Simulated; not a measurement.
## Si₂NH₇: geometry relaxation

Si₂NH₇, computed with RKS PBE0-D4/def2-TZVP.

Figures and captions count atoms from 1; the log counts them from 0 in places.

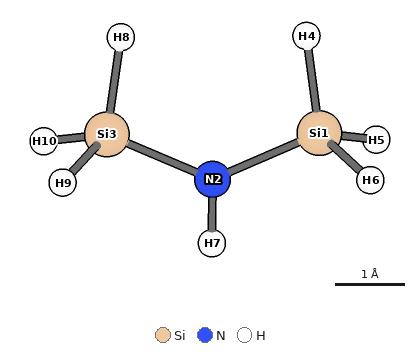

**Figure 1.** The input geometry (ball-and-stick view, seen at a tilt; atoms are numbered from 1 in the order of the input).

**Summary**

- outcome: converged
- total energy: −17352.9675 eV
- mean-field energy: −17352.8043 eV
- dispersion energy: −0.1633 eV
- SCF solution under orbital rotations: stable
- largest force (length of the vector) at the end: 0.002 eV/Å
- dipole moment: 0.95 D
- hardware: 4 threads of Intel Xeon, 31 GiB of memory available, shared host
- wall time: 3.1 s (CPU time 11 s)
- peak memory: 0.6 GiB

**The input**
```yaml
crystal:
  periodic: [false, false, false]
  atoms:
    - {symbol: Si, position_ang: [1.135911, -0.056906, 2.007777]}
    - {symbol: N, position_ang: [-0.312851, 0.190510, 1.103834]}
    - {symbol: Si, position_ang: [-0.561994, 0.069106, -0.599848]}
    - {symbol: H, position_ang: [2.119296, -0.701943, 1.103132]}
    - {symbol: H, position_ang: [0.880120, -0.931408, 3.184602]}
    - {symbol: H, position_ang: [1.717747, 1.214176, 2.523231]}
    - {symbol: H, position_ang: [-1.107492, 0.515758, 1.637489]}
    - {symbol: H, position_ang: [0.638415, -0.583860, -1.177006]}
    - {symbol: H, position_ang: [-0.748512, 1.397689, -1.247921]}
    - {symbol: H, position_ang: [-1.774946, -0.739947, -0.897642]}
basis:
  gaussian: {orbitals: def2-TZVP}
hamiltonian: {xc: pbe0, dispersion: d4}
relax: {f_tol: 0.005, max_steps: 200}
```

Command:
```bash
dft run in.yaml --threads 4 --pin off --events-out ev --progress --plain --max-ram 9574MiB
```

**The program's output**
```
Functional definition: PBE0
  name "PBE0"
  cite "Adamo & Barone, J. Chem. Phys. 110, 6158 (1999) doi:10.1063/1.478522"
  cite "Perdew, Burke & Ernzerhof, Phys. Rev. Lett. 77, 3865 (1996) doi:10.1103/PhysRevLett.77.3865"
  parent pbe
  parameter a = 0.25
  parameter kappa = 0.804
  parameter beta = 0.06672455060314922
  exchange = (1 - a)*pbe_x(kappa = kappa, mu = beta*pi^2/3) + a*exact_x
  correlation = pbe_c(beta = beta)
999 factors; their error is unknown
mean field evaluation 1: about -17346.7825 eV, gradient 5.7e1 eV
mean field evaluation 2: about -17336.6845 eV, gradient 8.4e1 eV
mean field evaluation 4: about -17352.7302 eV, gradient 1.1e0 eV
mean field evaluation 8: about -17352.8042 eV, gradient 1.7e-1 eV
mean field -17352.80422433 eV, -637.7037930911 hartree, gradient 2.9e-5 eV, S^2 0.000000; 0 other end points of the search recorded, 0 dependent functions left out
the calculation of the forces begins
reference -17352.80425892 eV, -637.7037943622 hartree; 21, 21 occupied and 126, 126 virtual orbitals, 999 factors
relax step   1: F+E_penalty+E_count = -17352.96748004 eV  Δ(F+E_penalty+E_count) = +0.000e0 eV  max|allowed force component| = 2.235e-2 eV/Å  Δτ_max = 0.0000 Å  (24 SCF iters, accepted)
these checks for a lower state are left out or cut short: starts, cluster_reference, orbital_swaps, neighbouring_geometries, increment
999 factors; their error is unknown
mean field evaluation 16: about -17352.7338 eV, gradient 1.7e-1 eV
mean field -17352.80424930 eV, -637.7037940087 hartree, gradient 7.8e-5 eV, S^2 0.000000; 0 other end points of the search recorded, 0 dependent functions left out
the calculation of the forces begins
reference -17352.80428389 eV, -637.7037952799 hartree; 21, 21 occupied and 126, 126 virtual orbitals, 999 factors
relax step   2: F+E_penalty+E_count = -17352.96749747 eV  Δ(F+E_penalty+E_count) = -1.743e-5 eV  max|allowed force component| = 8.079e-3 eV/Å  Δτ_max = 0.0011 Å  (19 SCF iters, accepted)
these checks for a lower state are left out or cut short: starts, cluster_reference, orbital_swaps, neighbouring_geometries, increment
999 factors; their error is unknown
mean field -17352.80424754 eV, -637.7037939439 hartree, gradient 3.7e-5 eV, S^2 0.000000; 0 other end points of the search recorded, 0 dependent functions left out
the calculation of the forces begins
reference -17352.80428213 eV, -637.7037952150 hartree; 21, 21 occupied and 126, 126 virtual orbitals, 999 factors
relax step   3: F+E_penalty+E_count = -17352.96749933 eV  Δ(F+E_penalty+E_count) = -1.862e-6 eV  max|allowed force component| = 1.701e-3 eV/Å  Δτ_max = 0.0003 Å  (18 SCF iters, accepted)
999 factors; their error is unknown
mean field evaluation 32: about -17352.7348 eV, gradient 5.2e-2 eV
```

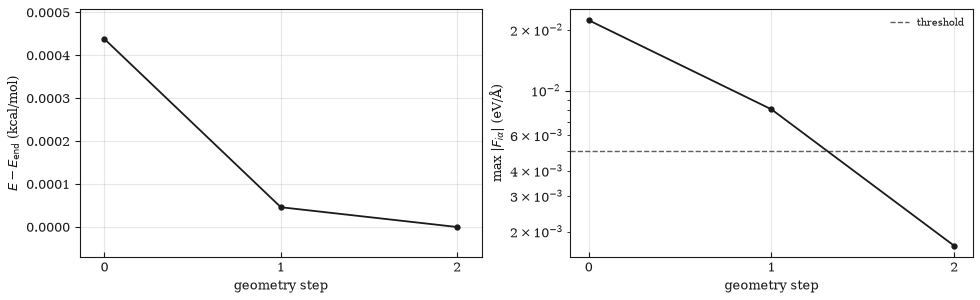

**Figure 2.** Progress of the relaxation, step by step (the first geometry is step 0 here and step 1 in the log). The energy falls by next to nothing (0.0 kcal/mol) in 2 geometry steps. The largest force component goes from 0.022 to 0.0017 eV/Å. No atom moves by more than 0.005 Å after the best rigid fit.

```
mean field -17352.80424754 eV, -637.7037939439 hartree, gradient 3.7e-5 eV, S^2 0.000000; 1 other end points of the search recorded, 0 dependent functions left out
the calculation of the forces begins
reference -17352.80428213 eV, -637.7037952150 hartree; 21, 21 occupied and 126, 126 virtual orbitals, 999 factors
Total energy: -17352.96753392 eV, -637.7097946076 hartree
Atom 0 at     1.136213    -0.057007     2.008091 Å, force     0.001267    -0.000304     0.000608 eV/Å
Atom 1 at    -0.312822     0.190654     1.104340 Å, force    -0.000989     0.000374    -0.001701 eV/Å
Atom 2 at    -0.562139     0.069566    -0.598979 Å, force     0.000334    -0.000110     0.001469 eV/Å
Atom 3 at     2.119257    -0.701818     1.102962 Å, force    -0.000216     0.000133    -0.000064 eV/Å
Atom 4 at     0.880062    -0.931782     3.184572 Å, force     0.000019    -0.000082    -0.000199 eV/Å
Atom 5 at     1.717724     1.214144     2.523582 Å, force    -0.000137    -0.000169     0.000095 eV/Å
Atom 6 at    -1.107327     0.516345     1.637898 Å, force    -0.000168     0.000231    -0.000330 eV/Å
Atom 7 at     0.637754    -0.583791    -1.177552 Å, force     0.000154    -0.000038     0.000090 eV/Å
Atom 8 at    -0.748667     1.397120    -1.248894 Å, force    -0.000131     0.000164    -0.000054 eV/Å
Atom 9 at    -1.774363    -0.740259    -0.898373 Å, force    -0.000134    -0.000199     0.000087 eV/Å
Dipole moment:    -0.156145     0.062577     0.104534 e Å
```

**Trajectory as extended XYZ (Å, eV, eV/Å), 3 frames, from step=1 to step=3**
```
10
Properties=species:S:1:pos:R:3:forces:R:3 step=1 energy=-17352.96748
Si    1.1359   -0.0569    2.0078    0.0058  -0.0009   0.0031
N    -0.3129    0.1905    1.1038   -0.0025  -0.0018  -0.0057
Si   -0.5620    0.0691   -0.5998   -0.0025   0.0122   0.0224
H     2.1193   -0.7019    1.1031   -0.0007   0.0002  -0.0006
H     0.8801   -0.9314    3.1846   -0.0010   0.0001  -0.0009
H     1.7177    1.2142    2.5232   -0.0010  -0.0002  -0.0006
H    -1.1075    0.5158    1.6375   -0.0002   0.0003  -0.0022
H     0.6384   -0.5839   -1.1770    0.0014  -0.0030  -0.0058
H    -0.7485    1.3977   -1.2479    0.0004  -0.0043  -0.0045
H    -1.7749   -0.7399   -0.8976    0.0004  -0.0026  -0.0051
10
Properties=species:S:1:pos:R:3:forces:R:3 step=2 energy=-17352.96750
Si    1.1362   -0.0570    2.0081    0.0041  -0.0007   0.0021
N    -0.3128    0.1905    1.1044   -0.0039   0.0004  -0.0081
Si   -0.5622    0.0696   -0.5991    0.0005   0.0015   0.0080
H     2.1193   -0.7019    1.1031   -0.0005   0.0003   0.0000
H     0.8801   -0.9316    3.1847   -0.0001   0.0001  -0.0005
H     1.7177    1.2142    2.5235   -0.0003  -0.0004  -0.0001
H    -1.1073    0.5161    1.6381   -0.0005   0.0003  -0.0009
H     0.6376   -0.5838   -1.1777    0.0018  -0.0006  -0.0007
H    -0.7486    1.3973   -1.2489   -0.0002  -0.0005   0.0003
H    -1.7744   -0.7402   -0.8985   -0.0010  -0.0003  -0.0001
10
Properties=species:S:1:pos:R:3:forces:R:3 step=3 energy=-17352.96750
Si    1.1362   -0.0570    2.0081    0.0013  -0.0003   0.0006
N    -0.3128    0.1907    1.1043   -0.0010   0.0004  -0.0017
Si   -0.5621    0.0696   -0.5990    0.0003  -0.0001   0.0015
H     2.1193   -0.7018    1.1030   -0.0002   0.0001  -0.0001
H     0.8801   -0.9318    3.1846    0.0000  -0.0001  -0.0002
H     1.7177    1.2141    2.5236   -0.0001  -0.0002   0.0001
H    -1.1073    0.5163    1.6379   -0.0002   0.0002  -0.0003
H     0.6378   -0.5838   -1.1776    0.0002   0.0000   0.0001
H    -0.7487    1.3971   -1.2489   -0.0001   0.0002  -0.0001
H    -1.7744   -0.7403   -0.8984   -0.0001  -0.0002   0.0001
```

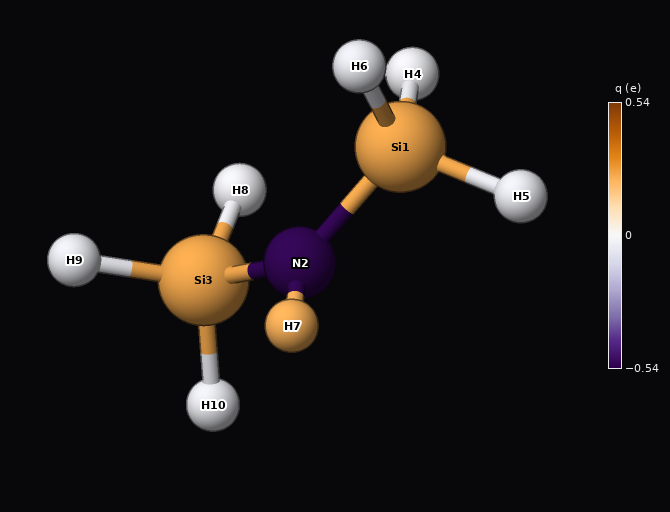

**Figure 3.** Mulliken charges, as the colour of each atom (ball-and-stick view, seen at a tilt; atoms are numbered from 1 in the order of the input; Mulliken charges depend strongly on the basis). By element: Si +0.24, N −0.52 and H −0.04 to +0.22 e.
